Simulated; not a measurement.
**Cost against accuracy in the optics of BeSe**

How far do the settings move the optical read-outs of BeSe? The cell comes from an older database entry, whose edges can differ from later determinations, mostly by under a per cent.

Program: an electronic-structure code. Level of theory: DFT, PBE, plane-wave PAW, default files, scalar-relativistic, independent-particle optical response without local fields. Results are calculated unless marked as measured.

The database entry behind the starting cell differs from later determinations by our own check (about 1.3 % short), so it need not match the best structure at ambient conditions.

In doubt: masses and optical values from hybrid runs of this build are listed as unsure, which bears on optical spectra.

### Step 1. Starting point

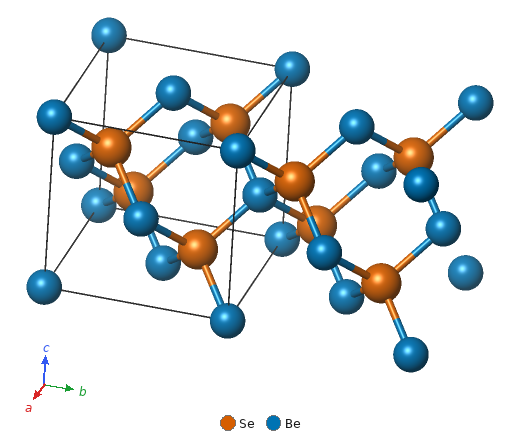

Start, viewed from a free direction; selenium orange, beryllium blue. 1×2×1 cells are drawn. This picture shows the conventional cell, with its axes. Bonds to atoms that aren't drawn are left out. Some periodic images of atoms are drawn too.

### Step 2. Spectrum

The spectrum is a sum over vertical transitions between filled and empty bands at the fixed density, so many empty bands are needed.

input.yaml reads:

```yaml
crystal:
  lattice:
    - [0.0, 2.535, 2.535]
    - [2.535, 0.0, 2.535]
    - [2.535, 2.535, 0.0]
  atoms:
    - { symbol: Se, position: [0.75, 0.75, 0.75] }
    - { symbol: Be, position: [0.0, 0.0, 0.0] }
kpoints:
  mp_grid: { grid: [8, 8, 8] }
scf:
  occupations: { method: fixed }
hamiltonian:
  xc: pbe
  pseudopotentials: { kind: paw }
output:
  optics:
    e_range: [0, 20]
    de: 0.05
    sigma: 0.15
    nscf_kmesh: { grid: [10, 10, 10] }
    bands: { spectra_wanted_up_to: 20 }
```

Command:

```
$ dft run input.yaml --threads 4 --pin off --max-ram 8192MiB --backend cpu --events-out ev --progress --plain --runs-dir out
```

Numbers of over 12 decimals in the logs are rounded to 6 here.

The log of the run:

```text
[...]
Crystal: 2 atoms, lattice volume = 32.581 Å³
Basis set: ecut = 420 eV, 609 PW (Γ)
Bands: 13, of which v1, the nominal top of the filled ones, is band 9 counted from 1 (8 counted from 0)
[...]
Space group: F-43m (ITA 216), of the structure as read, at distance tolerance 3.2e-5 Å
k-points: 29 of 512 (time reversal used)
[...]
preconditioner: auto → none  [insulator: Δε(μ)=2.533 eV  Ē_g=12.417 eV  n_scr=8 (ndim 8)  ℏωp=18.4 eV  f_vac=0.008  ε∞_Penn≈3.2]
[...]
SCF 1 converged in 7 iterations: F = -5563.403486 eV  dr2 = 7.51e-12
[...]
SCF converged after 7 iterations
Free energy (F): -5563.403486 eV
[...]
Fermi energy:    7.557423 eV
[...]
(head of the table of spectra)
# eps_inf(xx yy zz) = 6.522968 6.522968 6.522968
# eps_inf_bands = all
# eps_inf_summed_bands(xx yy zz) = 6.498404 6.498404 6.498404
# eps_inf_completed(xx yy zz) = 6.522968 6.522968 6.522968
# k_sum = mesh_cells
# eps2_relative_error = 0.0009
# eps_inf_relative_error = 0.0037
# f_sum_n_eff(xx yy zz) = 8.411496 8.411496 8.411496 of n_electrons = 18.000000
# f_sum_n_eff_momentum_only(xx yy zz) = 8.186964 8.186964 8.186964
# n_bands = 27
# n_bands_set_by = photon_energy
# valid_up_to_ev = 31.015925
# evaluated_top_ev = 83.400000
# all_electron_strengths = true
# band_completion = completed
# lanczos_steps = 6
# wanted_up_to_ev = 20.000000
# change_inside_cells = 0.0001 (estimated)
```

Wall time 6.6 s (4 threads of Arm Neoverse V1, shared host); peak memory 0.54 GiB.

Read-outs, printed or worked out from the files:

```
electronic dielectric constant ε∞, mean over x, y and z (by symmetry where fewer were run) : 6.523
absorption onset, first axis (α over 10⁴ cm⁻¹, or the direct gap if that lies higher)      : 4.695 eV
main peak of Im epsilon, first axis                                                        : 6.314 eV
least direct gap on the mesh                                                               : 4.695 eV
bands summed                                                                               : 27
spectra valid up to                                                                        : 31.02 eV
program's estimate of the k-sum error in Im epsilon                                        : 0.09 %
electrons in the f-sum                                                                     : 8.411
```

The Im ε, any direction has structure finer than the step of the table below, so its rows give means over 2 eV, whole bins alone (the curve runs from 0 to 20 eV). Peaks (eV: height): 6.3: 27.8.

The Im ε, any direction by photon energy; means over each step:

```tsv
photon energy (eV)	Im ε, any direction
2	0
4	0.323
6	15.6
8	8.63
10	2.84
12	1.56
14	0.883
16	0.557
18	0.417
```

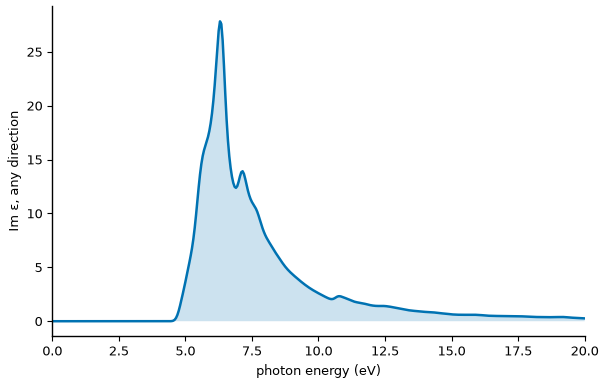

Im ε, any direction, plotted against photon energy.

### Step 3. Base functional on a coarse mesh, 8×8×8

To tell the functional's effect from that of the sum over k, the base functional is repeated as a sum at the points of a coarse mesh.

input.yaml, the sections that differ from step 2:

```yaml
kpoints:
  mp_grid: { grid: [6, 6, 6] }
scf:
  occupations: { method: fixed }
  n_extra_bands: 12
output:
  optics:
    e_range: [0, 12]
    de: 0.05
    sigma: 0.2
    nscf_kmesh: { grid: [8, 8, 8] }
    kdotp_interpolation: "off"
    bands: scf
# crystal, hamiltonian: as in step 2
```

The log of the run:

```text
[...]
Crystal: 2 atoms, lattice volume = 32.581 Å³
Basis set: ecut = 420 eV, 609 PW (Γ)
Bands: 21, of which v1, the nominal top of the filled ones, is band 9 counted from 1 (8 counted from 0)
[...]
k-points: 16 of 216 (time reversal used)
[...]
SCF 1 converged in 8 iterations: F = -5563.399159 eV  dr2 = 7.16e-13
[...]
SCF converged after 8 iterations
Free energy (F): -5563.399159 eV
[...]
Fermi energy:    7.559694 eV
[...]
(head of the table of spectra)
# eps_inf(xx yy zz) = 6.547448 6.547448 6.547448
# eps_inf_bands = summed_by_request
# eps_inf_summed_bands(xx yy zz) = 6.547448 6.547448 6.547448
# k_sum = mesh_points (output.optics.kdotp_interpolation: off)
# eps_inf_relative_error = 0.0194
# f_sum_n_eff(xx yy zz) = 8.036991 8.036991 8.036991 of n_electrons = 18.000000
# f_sum_n_eff_momentum_only(xx yy zz) = 8.035846 8.035846 8.035846
# n_bands = 21
# valid_up_to_ev = 22.970079
# evaluated_top_ev = 76.650000
# all_electron_strengths = true
```

It took 1.4 s on 4 threads; peak memory 0.27 GiB.

Numbers from this step:

| Quantity | Value |
| --- | --- |
| electronic dielectric constant ε∞, mean over x, y and z (by symmetry where fewer were run) | 6.547 |
| least direct gap on the mesh | 4.694 eV |
| bands summed | 21 |
| spectra valid up to | 22.97 eV |
| electrons in the f-sum | 8.037 |

The sum runs over mesh points 0.27 Å⁻¹ apart with no interpolation, so peaks are partly noise of the mesh and static values carry its error.

The runs together. The Im ε by photon energy; read off at these points:

```tsv
photon energy (eV)	base run	base functional on a coarse mesh, 8×8×8
4.0	0	0
5.0	3.65	5.23
6.0	19.3	19.7
6.2	25.3	28.4
6.3	27.8	27.3
7.0	12.9	13.6
7.8	9.40	15.3
8.0	8	12.6
9.0	4.41	1.41
10.0	2.60	1.26
11.0	2.16	2.90
12.0	1.47	2.07
13.0	1.19	-
14.0	0.867	-
15.0	0.638	-
16.0	0.585	-
17.0	0.472	-
18.0	0.406	-
19.0	0.388	-
20.0	0.264	-
```

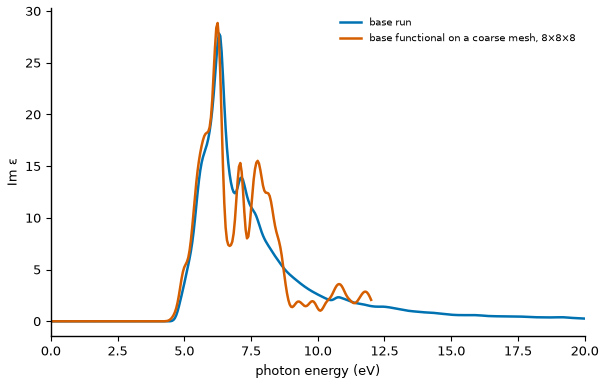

Im ε, plotted against photon energy.

ε∞ goes from 6.52 to 6.55 and the least direct gap stays at 4.69 eV, in 22 % of the base run's time. The lines are 0.2 eV wide here and 0.15 eV there, which moves peaks by itself. This run lacks the estimate for the higher bands; the summed bands alone gave 6.50 in the other.

### Step 4. Hybrid HSE06

A hybrid functional mixes in exact exchange, which opens the gap towards quasiparticle values at a higher cost.

This step: DFT, HSE06, plane-wave PAW, default files, scalar-relativistic, independent-particle optical response without local fields.

Edit input.yaml of step 3 so:

```diff
@@ -14,3 +14,3 @@
 hamiltonian:
-  xc: pbe
+  xc: hse06
   pseudopotentials: { kind: paw }
@@ -22,3 +22,2 @@
     nscf_kmesh: { grid: [8, 8, 8] }
-    kdotp_interpolation: "off"
     bands: scf
```

The log of the run:

```text
[...]
Crystal: 2 atoms, lattice volume = 32.581 Å³
Basis set: ecut = 420 eV, 609 PW (Γ)
Bands: 21, of which v1, the nominal top of the filled ones, is band 9 counted from 1 (8 counted from 0)
[...]
k-points: 16 of 216 (time reversal used)
[...]
SCF 4 converged in 2 iterations: F = -5565.208440 eV  dr2 = 2.57e-12
[...]
Free energy (F): -5565.208440 eV
[...]
Fermi energy:    6.987929 eV
[...]
(head of the table of spectra)
# eps_inf(xx yy zz) = 5.488052 5.488052 5.488052
# eps_inf_bands = summed_by_request
# eps_inf_summed_bands(xx yy zz) = 5.488052 5.488052 5.488052
# k_sum = mesh_points (a hybrid's exchange is known at the k-points alone)
# f_sum_n_eff(xx yy zz) = 8.987511 8.987511 8.987511 of n_electrons = 18.000000
# f_sum_n_eff_momentum_only(xx yy zz) = 7.121730 7.121730 7.121730
# n_bands = 21
# valid_up_to_ev = 14.167333
# evaluated_top_ev = 82.200000
# all_electron_strengths = true
```

The job ended after 6.8 min (4 threads; peak memory 1.2 GiB; 26 min of CPU time).

Read-outs, printed or worked out from the files:

```
electronic dielectric constant ε∞, mean over x, y and z (by symmetry where fewer were run) : 5.488
least direct gap on the mesh                                                               : 5.807 eV
spectra valid up to                                                                        : 14.17 eV
electrons in the f-sum                                                                     : 8.988
```

The sum runs over mesh points 0.27 Å⁻¹ apart with no interpolation, so peaks are partly noise of the mesh and static values carry its error.

The Im ε has structure finer than the step of the table below, so its rows give means over 0.5 eV, whole bins alone (the curve runs from 0 to 12 eV). Peaks (eV: height): yardstick 6.25: 28.8, 7.10: 15.3, 7.75: 15.5; hybrid HSE06 7.35: 25.7, 8.25: 14.3, 9.00: 14.5.

The runs together. Im ε against photon energy; means over each step:

```tsv
photon energy (eV)	yardstick	hybrid HSE06
4.0	3.7e-4	0
4.5	0.454	0
5.0	4.90	0
5.5	13.9	0.170
6.0	21.7	3.55
6.5	14.7	10.3
7.0	11.8	17.0
7.5	11.4	17.2
8.0	13.2	8.88
8.5	8.17	10.2
9.0	2.08	13.2
9.5	1.68	10.1
10.0	1.46	4.53
10.5	2.51	1.66
11.0	2.87	1.65
11.5	2.16	1.45
```

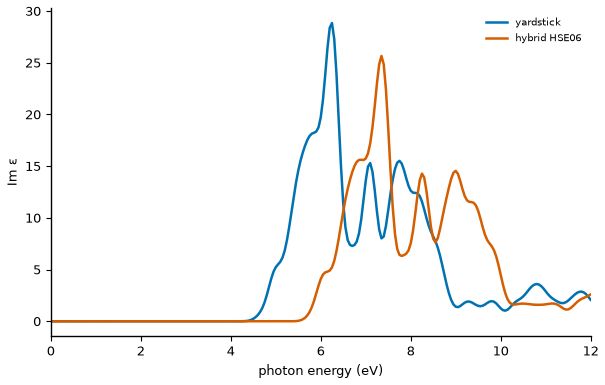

Im ε against photon energy.

Against “base functional on a coarse mesh, 8×8×8”: ε∞ goes from 6.55 to 5.49 and the least direct gap goes from 4.69 to 5.81 eV, at 283 times that run's time.

### Step 5. Functional LDA

Another local or semilocal functional on the same cell shows how much of the result is the choice of functional.

This step: DFT, LDA, plane-wave PAW, default files, scalar-relativistic, independent-particle optical response without local fields.

input.yaml reads:

```yaml
crystal:
  lattice:
    - [0.0, 2.535, 2.535]
    - [2.535, 0.0, 2.535]
    - [2.535, 2.535, 0.0]
  atoms:
    - { symbol: Se, position: [0.75, 0.75, 0.75] }
    - { symbol: Be, position: [0.0, 0.0, 0.0] }
kpoints:
  mp_grid: { grid: [8, 8, 8] }
scf:
  occupations: { method: fixed }
hamiltonian:
  xc: lda
  pseudopotentials: { kind: paw }
output:
  optics:
    e_range: [0, 20]
    de: 0.05
    sigma: 0.15
    nscf_kmesh: { grid: [10, 10, 10] }
    bands: { spectra_wanted_up_to: 20 }
```

The log of the run:

```text
[...]
Crystal: 2 atoms, lattice volume = 32.581 Å³
Basis set: ecut = 420 eV, 609 PW (Γ)
Bands: 13, of which v1, the nominal top of the filled ones, is band 9 counted from 1 (8 counted from 0)
[...]
k-points: 29 of 512 (time reversal used)
[...]
SCF 1 converged in 7 iterations: F = -5473.135655 eV  dr2 = 1.18e-12
[...]
SCF converged after 7 iterations
Free energy (F): -5473.135655 eV
[...]
Fermi energy:    7.309152 eV
[...]
(head of the table of spectra)
# eps_inf(xx yy zz) = 6.675478 6.675478 6.675478
# eps_inf_bands = all
# eps_inf_summed_bands(xx yy zz) = 6.650713 6.650713 6.650713
# eps_inf_completed(xx yy zz) = 6.675478 6.675478 6.675478
# k_sum = mesh_cells
# eps2_relative_error = 0.0009
# eps_inf_relative_error = 0.0037
# f_sum_n_eff(xx yy zz) = 8.398850 8.398850 8.398850 of n_electrons = 18.000000
# f_sum_n_eff_momentum_only(xx yy zz) = 8.187016 8.187016 8.187016
# n_bands = 27
# n_bands_set_by = photon_energy
# valid_up_to_ev = 30.924460
# evaluated_top_ev = 83.400000
# all_electron_strengths = true
# band_completion = completed
# lanczos_steps = 6
# wanted_up_to_ev = 20.000000
# change_inside_cells = 0.0001 (estimated)
```

Run time: 6.6 s. Hardware: 4 threads; peak memory 0.54 GiB.

Numbers from this step:

| Property | Result |
| --- | --- |
| electronic dielectric constant ε∞, mean over x, y and z (by symmetry where fewer were run) | 6.675 |
| absorption onset, first axis (α over 10⁴ cm⁻¹, or the direct gap if that lies higher) | 4.486 eV |
| main peak of Im epsilon, first axis | 6.223 eV |
| least direct gap on the mesh | 4.486 eV |
| bands summed | 27 |
| spectra valid up to | 30.92 eV |
| electrons in the f-sum | 8.399 |

The Im ε has structure finer than the step of the table below, so its rows give means over 2 eV, whole bins alone (the curve runs from 0 to 20 eV). Peaks (eV: height): base run 6.3: 27.8; functional LDA 6.2: 27.8.

The runs together. Im ε against photon energy; means over each step:

```tsv
photon energy (eV)	base run	functional LDA
2	0	0
4	0.323	0.617
6	15.6	16.1
8	8.63	8.35
10	2.84	2.74
12	1.56	1.51
14	0.883	0.865
16	0.557	0.556
18	0.417	0.416
```

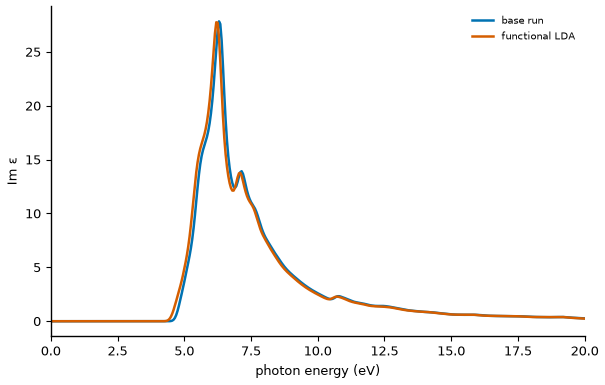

Im ε against photon energy.

ε∞ goes from 6.52 to 6.68, the least direct gap goes from 4.69 to 4.49 eV, the onset goes from 4.69 to 4.49 eV and the main peak goes from 6.31 to 6.22 eV, at about the same cost.

### Step 6. Spin-orbit coupling

Does spin-orbit coupling matter here? It needs spinor wave functions, so it costs several times more.

This step: DFT, PBE, plane-wave PAW, default files, with spin-orbit coupling, independent-particle optical response without local fields.

Edit input.yaml of step 5 so:

```diff
@@ -13,4 +13,7 @@
 hamiltonian:
-  xc: lda
-  pseudopotentials: { kind: paw }
+  xc: pbe
+  pseudopotentials: { kind: paw_fr }
+magnetization:
+  noncollinear: true
+  spin_orbit: true
 output:
```

The log of the run:

```text
[...]
Crystal: 2 atoms, lattice volume = 32.581 Å³
Basis set: ecut = 420 eV, 609 PW (Γ)
Bands: 26, of which v1, the nominal top of the filled ones, is band 18 counted from 1 (17 counted from 0)
[...]
k-points: 29 of 512 (time reversal used)
[...]
SCF 1 converged in 9 iterations: F = -5563.565771 eV  dr2 = 9.51e-13
[...]
SCF converged after 9 iterations
Magnetization: |M| = 0.0000 μB,  M = (+0.0000, +0.0000, +0.0000) μB
[...]
Free energy (F): -5563.565771 eV
[...]
Fermi energy:    7.702334 eV
[...]
(head of the table of spectra)
# eps_inf(xx yy zz) = 6.526141 6.526141 6.526141
# eps_inf_bands = all
# eps_inf_summed_bands(xx yy zz) = 6.500772 6.500772 6.500772
# eps_inf_completed(xx yy zz) = 6.526141 6.526141 6.526141
# k_sum = mesh_cells
# eps2_relative_error = 0.0008
# eps_inf_relative_error = 0.0037
# f_sum_n_eff(xx yy zz) = 8.358073 8.358073 8.358073 of n_electrons = 18.000000
# f_sum_n_eff_momentum_only(xx yy zz) = 8.167423 8.167423 8.167423
# n_bands = 52
# n_bands_set_by = photon_energy
# valid_up_to_ev = 28.190554
# evaluated_top_ev = 83.100000
# all_electron_strengths = true
# band_completion = completed
# lanczos_steps = 6
# wanted_up_to_ev = 20.000000
# change_inside_cells = 0.0001 (estimated)
```

Wall time 38 s (4 threads); peak memory 0.92 GiB.

Numbers from this step:

* electronic dielectric constant ε∞, mean over x, y and z (by symmetry where fewer were run): 6.526
* absorption onset, first axis (α over 10⁴ cm⁻¹, or the direct gap if that lies higher): 4.551 eV
* main peak of Im epsilon, first axis: 6.307 eV
* least direct gap on the mesh: 4.551 eV
* bands summed: 52
* spectra valid up to: 28.19 eV
* program's estimate of the k-sum error in Im epsilon: 0.08 %
* electrons in the f-sum: 8.358

The Im ε has structure finer than the step of the table below, so its rows give means over 1 eV, whole bins alone (the curve runs from 0 to 20 eV). Peaks (eV: height): base run 6.3: 27.8; spin-orbit coupling 6.3: 27.6.

The runs together. Table of Im ε by photon energy; means over each step:

```tsv
photon energy (eV)	base run	spin-orbit coupling
3	0	0
4	7.8e-4	0.00840
5	4.28	4.47
6	20.2	20.0
7	13.7	13.6
8	8.30	8.32
9	4.49	4.50
10	2.62	2.63
11	2.07	2.07
12	1.52	1.52
13	1.19	1.19
14	0.875	0.875
15	0.655	0.658
16	0.568	0.569
17	0.474	0.475
18	0.413	0.414
19	0.376	0.375
```

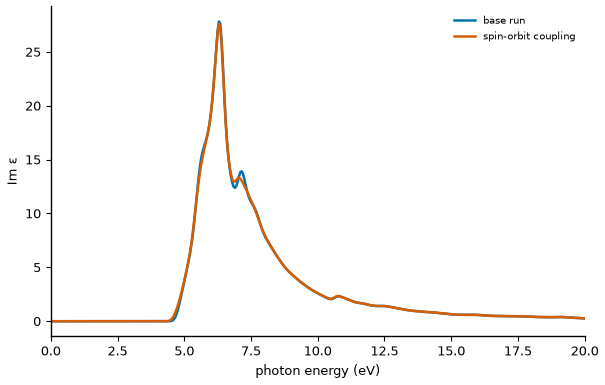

Im ε against photon energy.

ε∞ hardly moves (6.523 to 6.526), the least direct gap goes from 4.69 to 4.55 eV, the onset goes from 4.69 to 4.55 eV and the main peak stays at 6.31 eV, at 5.9 times the base run's time.

### Step 7. Cost and result

Times are for 4 threads of Arm Neoverse V1, shared host. The runs compared:

```tsv
no.	run	electronic dielectric constant ε∞, mean over x, y and z (by symmetry where fewer were run)	least direct gap on the mesh (eV)	time	memory (GiB)
1	spectrum	6.523	4.695	6.6 s	0.54
2	base functional on a coarse mesh, 8×8×8 (k not converged)	6.547	4.694	1.4 s	0.27
3	hybrid HSE06 (k not converged)	5.488	5.807	6.8 min	1.2
4	functional LDA	6.675	4.486	6.6 s	0.54
5	spin-orbit coupling	6.526	4.551	38 s	0.92
```

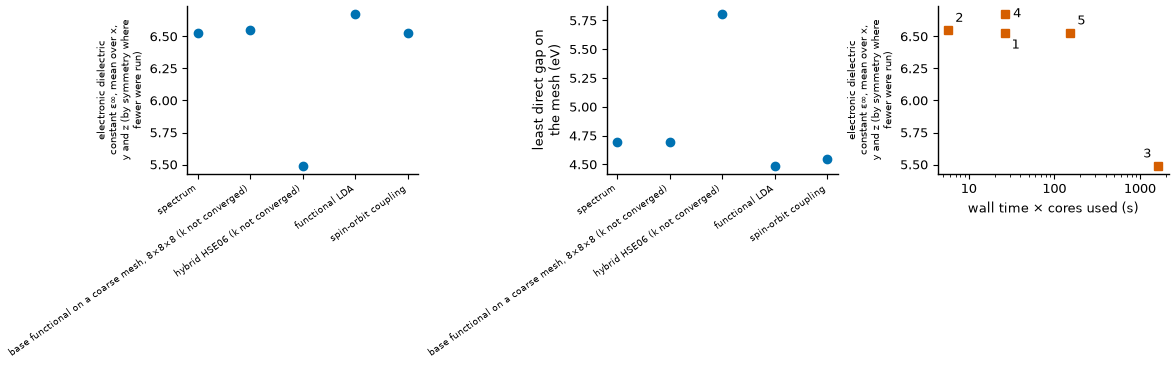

The series as plots; the last panel sets the first result against cost, with the runs numbered as in the table.

### Step 8. Outcome

| Property | Result |
| --- | --- |
| electronic dielectric constant ε∞, mean over x, y and z (by symmetry where fewer were run) (independent particles) | 6.52 |
| absorption onset, first axis (α over 10⁴ cm⁻¹, or the direct gap if that lies higher) | 4.69 eV |
| main peak of Im epsilon, first axis | 6.31 eV |

What this shows: ε∞ moves most in “hybrid HSE06, against base functional on a coarse mesh, 8×8×8” (-16 %) and “functional LDA” (+2 %). It changes by under 1 % in “spin-orbit coupling”. Lines 0.15 eV wide carry a tail of absorption under the direct gap, past the threshold already at 4.60 eV. Across the runs of step 7 the electronic dielectric constant ε∞, mean over x, y and z (by symmetry where fewer were run) runs from 5.49 (hybrid HSE06 (k not converged)) to 6.68 (functional LDA), while the wall time spans a factor of 283. Excitons and phonon-assisted transitions are missing, and so are local fields; PBE gaps are as a rule too small, which pulls the onset down and ε∞ up. In the base run ε includes the program's bounded estimate of what the bands above those summed add.

[Logs are printed without paths, hosts, clocks, repeated set-up lines and the standing remarks that a program may print on its own settings, such as how far it seeks lower states.]

[Hosts, paths, dates, database ids (printed as entryN), source tags and the programs' standing remarks are cut or masked in the printed files.]
